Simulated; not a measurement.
## Geometry relaxation, with input and output: CH₇Si₂₄ (part 1 of 4)

CH₇Si₂₄ (slab, 32 atoms in the cell), computed with DFT PBE, scalar-relativistic, plane waves, PAW, spin-polarised.

The structure derives from an entry of the Crystallography Open Database. The input holds or restrains some coordinates. Forces given for the steps count only the free coordinates. Figures and captions count atoms from 1; the log counts them from 0 in places.

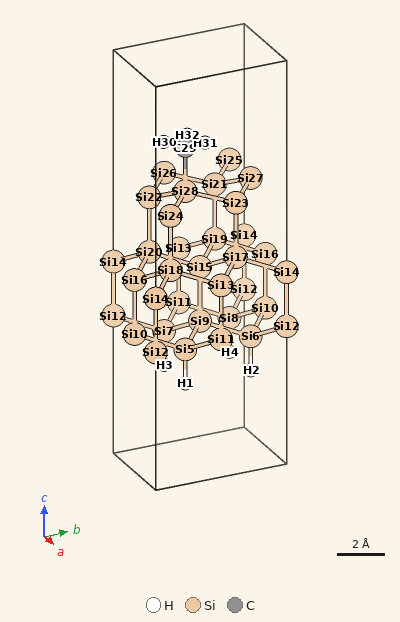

Figure 1. The starting structure (ball-and-stick view of the cell of the calculation, with the vacuum cut short, seen slightly off an axis; atoms are numbered from 1 in the order of the input). An atom can appear more than once, as a periodic image.

**Key numbers**

| quantity | value |
| --- | --- |
| outcome | converged under the restraints of the input |
| electrons treated | 107 |
| free energy | −15618.0955 eV |
| work function, top face | 4.20 eV |
| work function, bottom face | 4.38 eV |
| Fermi energy | −0.599 eV |
| gap on the k-point mesh | none (metallic) |
| net moment of the cell | 0.00 μB |
| integrated absolute moment | 0.00 μB |
| final volume | 1449.26 Å³ |
| work function (upper face) | 4.20 eV |
| largest force (length of the vector) at the end, held atoms and coordinates included | 0.452 eV/Å |
| hardware | 4 threads of Arm Neoverse V1, 24 GiB of memory available, shared host |
| wall time | 5.6 min (CPU time 22 min) |
| peak memory | 3.6 GiB |

**Notes**

Warnings of the run: some starting moments were not kept.

**The input**
```yaml
crystal:
  lattice:
    - [7.7352909005, 0.0, 0.0]
    - [-3.8676454502, 6.6989584255, 0.0]
    - [0.0, 0.0, 27.9681203505]
  atoms:
    - { symbol: H, position: [0.6666666667, 0.3333333333, 0.3039174565] }
    - { symbol: H, position: [0.6666666667, 0.8333333333, 0.3039174565] }
    - { symbol: H, position: [0.1666666667, 0.3333333333, 0.3039174565] }
    - { symbol: H, position: [0.1666666667, 0.8333333333, 0.3039174565] }
    - { symbol: Si, position: [0.6666666667, 0.3333333333, 0.3571923989] }
    - { symbol: Si, position: [0.6666666667, 0.8333333333, 0.3571923989] }
    - { symbol: Si, position: [0.1666666667, 0.3333333333, 0.3571923989] }
    - { symbol: Si, position: [0.1666666667, 0.8333333333, 0.3571923989] }
    - { symbol: Si, position: [0.5, 0.5, 0.3854202458] }
    - { symbol: Si, position: [0.5, 0.0, 0.3854202458] }
    - { symbol: Si, position: [0.0, 0.5, 0.3854202458] }
    - { symbol: Si, position: [0.0, 0.0, 0.3854202458] }
    - { symbol: Si, position: [0.0, 0.5, 0.4700448146] }
    - { symbol: Si, position: [0.0, 0.0, 0.4700448146] }
    - { symbol: Si, position: [0.5, 0.5, 0.4700448146] }
    - { symbol: Si, position: [0.5, 0.0, 0.4700448146] }
    - { symbol: Si, position: [0.8333333333, 0.6666666667, 0.4977926306] }
    - { symbol: Si, position: [0.8333333333, 0.1666666667, 0.4977926306] }
    - { symbol: Si, position: [0.3333333333, 0.6666666667, 0.4977926306] }
    - { symbol: Si, position: [0.3333333333, 0.1666666667, 0.4977926306] }
    - { symbol: Si, position: [0.3333333333, 0.6666666667, 0.5830496275] }
    - { symbol: Si, position: [0.3333333333, 0.1666666667, 0.5830496275] }
    - { symbol: Si, position: [0.8333333333, 0.6666666667, 0.5830496275] }
    - { symbol: Si, position: [0.8333333333, 0.1666666667, 0.5830496275] }
    - { symbol: Si, position: [0.1666666667, 0.8333333333, 0.6053701101] }
    - { symbol: Si, position: [0.1666666667, 0.3333333333, 0.6053701101] }
    - { symbol: Si, position: [0.6666666667, 0.8333333333, 0.6053701101] }
    - { symbol: Si, position: [0.6666666667, 0.3333333333, 0.6053701101] }
    - { symbol: C, position: [0.6666666667, 0.3333333333, 0.6725895005], spin: 1.0 }
    - { symbol: H, position: [0.6188512398, 0.1836525182, 0.6859190325] }
    - { symbol: H, position: [0.8163474818, 0.4351987216, 0.6859190325] }
    - { symbol: H, position: [0.5648012784, 0.3811487602, 0.6859190325] }
basis:
  ecutwfc: 420
kpoints:
  mp_grid: { grid: [6, 6, 1] }
hamiltonian:
  xc: pbe
scf:
  occupations: { method: gaussian, width: 0.05 }
output:
  forces: true
  eigenvalues: true
  populations: true
magnetization:
  spin_polarized: true
relax:
  adjacent_minimum: "off"
  f_tol: 0.03
  max_steps: 70
  constraints: [{ sites: [0, 1, 2, 3, 4, 5, 6, 7, 8, 9, 10, 11] }]
efield:
  axis: 3
  dipole_correction: true
```

Run as:
```bash
dft run input.yaml --threads 4 --pin off --max-ram 10240MiB --backend cpu --events-out ev --progress --plain --runs-dir out
```

**The program's output**
```
Engine: dft, aarch64-unknown-linux-gnu
Pseudopotentials: kind: paw
Pseudopotential: H, paw, valence charge 1, recommended cutoff 420 eV (normal), H.paw
Pseudopotential: Si, paw, valence charge 4, recommended cutoff 420 eV (normal), Si.paw
Pseudopotential: C, paw, valence charge 4, recommended cutoff 420 eV (normal), C.paw
Functional definition: PBE
  parameter kappa = 0.804
  parameter beta = 0.06672455060314922
  exchange = pbe_x(kappa = kappa, mu = beta*pi^2/3)
  correlation = pbe_c(beta = beta)
Crystal: 32 atoms, lattice volume = 1449.263 Å³
Basis set: ecut = 420 eV, 28263 PW (Γ), exchange–correlation on 108×108×384 points (8 copies of the dense FFT grid, shifted against one another)
Bands: 86, of which v1, the nominal top of the filled ones, is band 54 counted from 1 (53 counted from 0)
Symmetry: 3 space group operations
k-points: 8 of 36 (time reversal used)
Non-local potential: H, projectors of the file, l = 0: 2, l = 1: 1
Non-local potential: Si, projectors of the file, l = 0: 2, l = 1: 2, l = 2: 2
Non-local potential: C, projectors of the file, l = 0: 2, l = 1: 2, l = 2: 1
PAW form: soft (Blöchl's): semilocal exchange-correlation on the pseudo side does not see the compensation charge
PAW one-centre angular grid: H, 110 points (default); XC on 64 Gauss nodes
PAW one-centre angular grid: Si, 110 points (default); XC on 64 Gauss nodes
PAW one-centre angular grid: C, 110 points (default); XC on 64 Gauss nodes
Initial density: superposition of atomic densities (neutral atoms: chi_scale 0, normalization atom)
Starting moments: Σ|m| = 1 μB on 1 of 32 sites
Initial wavefunctions: pseudopotential atomic-orbital guess
Functional: x = pbe(κ = 0.804, μ = 0.2195149727645171), c = pbe(β = 0.06672455060314922)
SCF iter   1: F=—  HF=-15624.165837 eV  |F-HF|=—  |Δ(HF+E_count)|=         —  Δρ=2.10e-2 (↑1.71e-2 ↓2.10e-2)  dr2=2.23e1  dr2_m=2.51e-1  M=0.009 μB ∫|m|=0.226 μB  β_m=0.30  ethr=3.10e-3  p=-0.000 e·Å  D=-1.63e-9 V/Å  ΔV_dip=0.00 eV  dr2_dipole=8.17e-2  V_vac-E_F(+/−)=6.18/6.18 eV  ⟨swp⟩=7.7  Hψ=7540  notcnv=0  defer=178
efield: sawtooth ramp at fractional position 0.9449 (placed from the atoms, in the widest stretch of the axis that holds none; the zero of the levels goes with the place), width 0.1000; the density the first Hamiltonian is built on has a dipole p = -0.000 e·Å; the dipole correction subtracts the counter field D = -1.63e-9 V/Å, which shifts the + side's vacuum level by +0.00 eV against the − side's; the planar-averaged density in the ramp window peaks in size at 6.9e-7 e/Å³
preconditioner: auto → Resta (q_TF=auto, 1.767 Å⁻¹)  ε∞=2.4  [insulator: Δε(μ)=0.052 eV  Ē_g=8.498 eV  σ=0.050 eV  W_gap=0.54  n_scr=134 (ndim 8)  ℏωp=10.0 eV  f_vac=0.544  D(μ)=7.62/eV (n_scr^D=26)  ε∞_Penn≈2.4  vacuum switching on, ρ_ref=5.2e-3 e/Å³]
spin=Collinear: Resta preconditioning applied to the charge; magnetization (m = ρ↑ − ρ↓) channel mixes plain (no charge-response kernel on spin).
SCF iter   2: F=—  HF=-15620.188381 eV  |F-HF|=—  |Δ(HF+E_count)|=    3.98e0  Δρ=1.33e-2 (↑1.15e-2 ↓1.33e-2)  dr2=8.52e0  dr2_m=1.32e-1  M=0.006 μB ∫|m|=0.175 μB  β_m=0.30  ethr=3.10e-3  p=0.148 e·Å  D=1.85e-2 V/Å  ΔV_dip=-0.52 eV  dr2_dipole=4.19e-2  V_vac-E_F(+/−)=5.63/6.14 eV  ⟨swp⟩=2.4  Hψ=2576  notcnv=0  defer=363  κ⁻¹=1.0e0(r=1)
SCF iter   3: F=—  HF=-15618.206672 eV  |F-HF|=—  |Δ(HF+E_count)|=    1.98e0  Δρ=5.93e-3 (↑5.93e-3 ↓5.47e-3)  dr2=1.71e0  dr2_m=7.11e-2  M=0.007 μB ∫|m|=0.146 μB  β_m=0.30  ethr=3.10e-3  p=-0.050 e·Å  D=-6.19e-3 V/Å  ΔV_dip=0.17 eV  dr2_dipole=1.01e-1  V_vac-E_F(+/−)=5.12/4.95 eV  ⟨swp⟩=3.1  Hψ=2614  notcnv=0  defer=387  κ⁻¹=2.4e-1(r=2)
SCF iter   4: F=—  HF=-15617.965283 eV  |F-HF|=—  |Δ(HF+E_count)|=   2.41e-1  Δρ=3.80e-3 (↑3.80e-3 ↓2.80e-3)  dr2=4.83e-1  dr2_m=3.99e-2  M=0.005 μB ∫|m|=0.116 μB  β_m=0.30  ethr=1.59e-3  p=0.085 e·Å  D=1.06e-2 V/Å  ΔV_dip=-0.30 eV  dr2_dipole=2.00e-2  V_vac-E_F(+/−)=4.71/5.01 eV  ⟨swp⟩=1.4  Hψ=1565  notcnv=0  defer=398  κ⁻¹=3.7e-2(r=3)
SCF iter   5: F=—  HF=-15617.916686 eV  |F-HF|=—  |Δ(HF+E_count)|=   4.86e-2  Δρ=1.54e-3 (↑1.27e-3 ↓1.54e-3)  dr2=2.26e-2  dr2_m=2.14e-2  M=0.004 μB ∫|m|=0.094 μB  β_m=0.30  ethr=4.52e-4  p=0.022 e·Å  D=2.75e-3 V/Å  ΔV_dip=-0.08 eV  dr2_dipole=3.83e-6  V_vac-E_F(+/−)=4.43/4.51 eV  ⟨swp⟩=2.1  Hψ=1992  notcnv=0  defer=399  κ⁻¹=7.2e-4(r=4)
SCF iter   6: F=—  HF=-15617.931537 eV  |F-HF|=—  |Δ(HF+E_count)|=   1.49e-2  Δρ=1.10e-3 (↑1.10e-3 ↓9.81e-4)  dr2=8.05e-3  dr2_m=1.21e-2  M=0.004 μB ∫|m|=0.076 μB  β_m=0.30  ethr=2.11e-5  p=0.023 e·Å  D=2.93e-3 V/Å  ΔV_dip=-0.08 eV  dr2_dipole=1.07e-5  V_vac-E_F(+/−)=4.39/4.47 eV  ⟨swp⟩=2.0  Hψ=1532  notcnv=0  defer=399  κ⁻¹=5.5e-4(r=5)
SCF iter   7: F=—  HF=-15617.941279 eV  |F-HF|=—  |Δ(HF+E_count)|=   9.74e-3  Δρ=7.66e-4 (↑7.66e-4 ↓7.12e-4)  dr2=1.03e-3  dr2_m=7.01e-3  M=0.003 μB ∫|m|=0.061 μB  β_m=0.31  ethr=7.53e-6  p=0.022 e·Å  D=2.79e-3 V/Å  ΔV_dip=-0.08 eV  dr2_dipole=7.74e-6  V_vac-E_F(+/−)=4.35/4.43 eV  ⟨swp⟩=2.0  Hψ=2234  notcnv=0  defer=399
Mixer restart at iter 7: flushing history
spin-set hold released at iteration 7 (site moments contracting): the magnetisation degrees of freedom join the quasi-Newton model from the next iteration; the mixer history was flushed
SCF iter   8: F=—  HF=-15617.944438 eV  |F-HF|=—  |Δ(HF+E_count)|=   3.16e-3  Δρ=5.66e-4 (↑5.66e-4 ↓5.51e-4)  dr2=4.67e-4  dr2_m=4.01e-3  M=0.003 μB ∫|m|=0.049 μB  β_m=0.50  ethr=9.59e-7  p=0.024 e·Å  D=2.98e-3 V/Å  ΔV_dip=-0.08 eV  dr2_dipole=1.50e-6  V_vac-E_F(+/−)=4.34/4.42 eV  ⟨swp⟩=2.1  Hψ=1933  notcnv=0  defer=398  κ⁻¹=1.0e0(r=1)
density mixer auto → broyden: gapped, with many states about μ (density of states about μ 0.40 of a free-electron gas's, 134 screened modes)
SCF iter   9: F=—  HF=-15617.948688 eV  |F-HF|=—  |Δ(HF+E_count)|=   4.25e-3  Δρ=1.28e-4 (↑1.11e-4 ↓1.28e-4)  dr2=1.66e-4  dr2_m=1.84e-4  M=0.002 μB ∫|m|=0.016 μB  β_m=0.30  ethr=4.37e-7  p=0.022 e·Å  D=2.76e-3 V/Å  ΔV_dip=-0.08 eV  dr2_dipole=4.39e-5  V_vac-E_F(+/−)=4.33/4.41 eV  ⟨swp⟩=3.0  Hψ=2588  notcnv=0  defer=398  κ⁻¹=6.3e-2(r=2)
SCF iter  10: F=—  HF=-15617.948875 eV  |F-HF|=—  |Δ(HF+E_count)|=   1.87e-4  Δρ=6.14e-5 (↑5.67e-5 ↓6.14e-5)  dr2=3.29e-5  dr2_m=4.42e-5  M=0.002 μB ∫|m|=0.010 μB  β_m=0.30  ethr=1.55e-7  p=0.025 e·Å  D=3.11e-3 V/Å  ΔV_dip=-0.09 eV  dr2_dipole=6.87e-6  V_vac-E_F(+/−)=4.33/4.41 eV  ⟨swp⟩=2.0  Hψ=1920  notcnv=0  defer=398  κ⁻¹=1.9e-2(r=3)
SCF iter  11: F=—  HF=-15617.948931 eV  |F-HF|=—  |Δ(HF+E_count)|=   5.62e-5  Δρ=3.60e-5 (↑3.60e-5 ↓3.18e-5)  dr2=3.86e-6  dr2_m=1.48e-5  M=0.002 μB ∫|m|=0.006 μB  β_m=0.30  ethr=2.10e-8  p=0.024 e·Å  D=2.99e-3 V/Å  ΔV_dip=-0.08 eV  dr2_dipole=2.04e-9  V_vac-E_F(+/−)=4.33/4.41 eV  ⟨swp⟩=21.4  Hψ=11127  notcnv=0  κ⁻¹=1.6e-3(r=4)
SCF iter  12: F=—  HF=-15617.948959 eV  |F-HF|=—  |Δ(HF+E_count)|=   2.77e-5  Δρ=1.50e-5 (↑1.50e-5 ↓1.28e-5)  dr2=6.02e-7  dr2_m=2.49e-6  M=0.002 μB ∫|m|=0.004 μB  β_m=1.20  ethr=3.61e-9  p=0.024 e·Å  D=2.98e-3 V/Å  ΔV_dip=-0.08 eV  dr2_dipole=1.06e-8  V_vac-E_F(+/−)=4.33/4.41 eV  ⟨swp⟩=7.2  Hψ=5738  notcnv=0  κ⁻¹=2.3e-4(r=5)
SCF iter  13: F=-15617.948964 eV  HF=-15617.948964 eV  |F-HF|=6.10e-8  |Δ(HF+E_count)|=   5.21e-6  Δρ=1.04e-6 (↑1.04e-6 ↓1.02e-6)  dr2=9.02e-8  dr2_m=5.50e-9  M=0.001 μB ∫|m|=0.002 μB  ethr=5.62e-10  p=0.024 e·Å  D=2.97e-3 V/Å  ΔV_dip=-0.08 eV  dr2_dipole=8.24e-9  V_vac-E_F(+/−)=4.33/4.41 eV  ⟨swp⟩=7.1  Hψ=5334  notcnv=0
WARN: the starting moments were not kept: the SCF closed with an absolute magnetisation of 1.6e-3 μB, where they sum to 1 μB in size (1 site). That is at most 0.1 of that sum. Measured as dr2_m measures the in/out step, that magnetisation stands 1.0e-7 eV from none, at or under the dr2_threshold of 2.3e-5 eV: it is no larger than a step whose dr2_m would equal this threshold. The system may hold no moment; this SCF shows only that its start led to no more than that. To try another start: raise the starting moments (crystal.atoms[].spin, magnetization.per_species, magnetization.initial_magnetization, or on a non-collinear deck that types none of these the spinor_matrix: blocks that start its atoms; where the total moment is fixed, keep their sum and leave initial_magnetization as it is; typed ones take the place of any that the run laid by itself, positive ones on a crystal's lanthanoids without a Hubbard term where scf.initial_density.shell_occupations: [] is typed) or, if the notice of its spin-set hold's release reads "site moments contracting" or "site moments show no strong build", lengthen the hold (scf.mixing.spin_hold: { on: { confirm: 4 } }). Each may lead to a state that holds a moment. A second SCF, from the converged charge density, with the starting moments and any scf.initial_density.shell_occupations laid on it anew, would have followed, and was not run: the deck does not ask for one (magnetization.retry_lost_moments is false, the default). To let it run, set magnetization.retry_lost_moments: true and run the deck again, where that key's refused combinations let it; where memory then withholds it, that run's warning says so.
SCF 1 converged in 13 iterations: F = -15617.948964 eV  dr2 = 9.02e-8
  greatest PAW one-centre occupation: 0.657 electrons in one spin orbital (limit 2), on the C atom at site 28 (counted from 0), in its partial waves of l = 0
relax step   1: F+E_penalty+E_count = -15617.94896411 eV  Δ(F+E_penalty+E_count) = +0.000e0 eV  max|allowed force component| = 6.453e-1 eV/Å  Δτ_max = 0.0000 Å  (13 SCF iters, dr2 threshold 2.25e-5 eV, accepted)
Initial density: handed on by an earlier stage of this run
Starting moments: Σ|m| = 1 μB on 1 of 32 sites; this step starts from the density that it was given
Initial wavefunctions: those handed on with the density
iter 1 solved again at ethr=5.05e-4 eV; its pass at ethr=3.10e-3 eV (dr2=5.40e-1 eV) is discarded
```
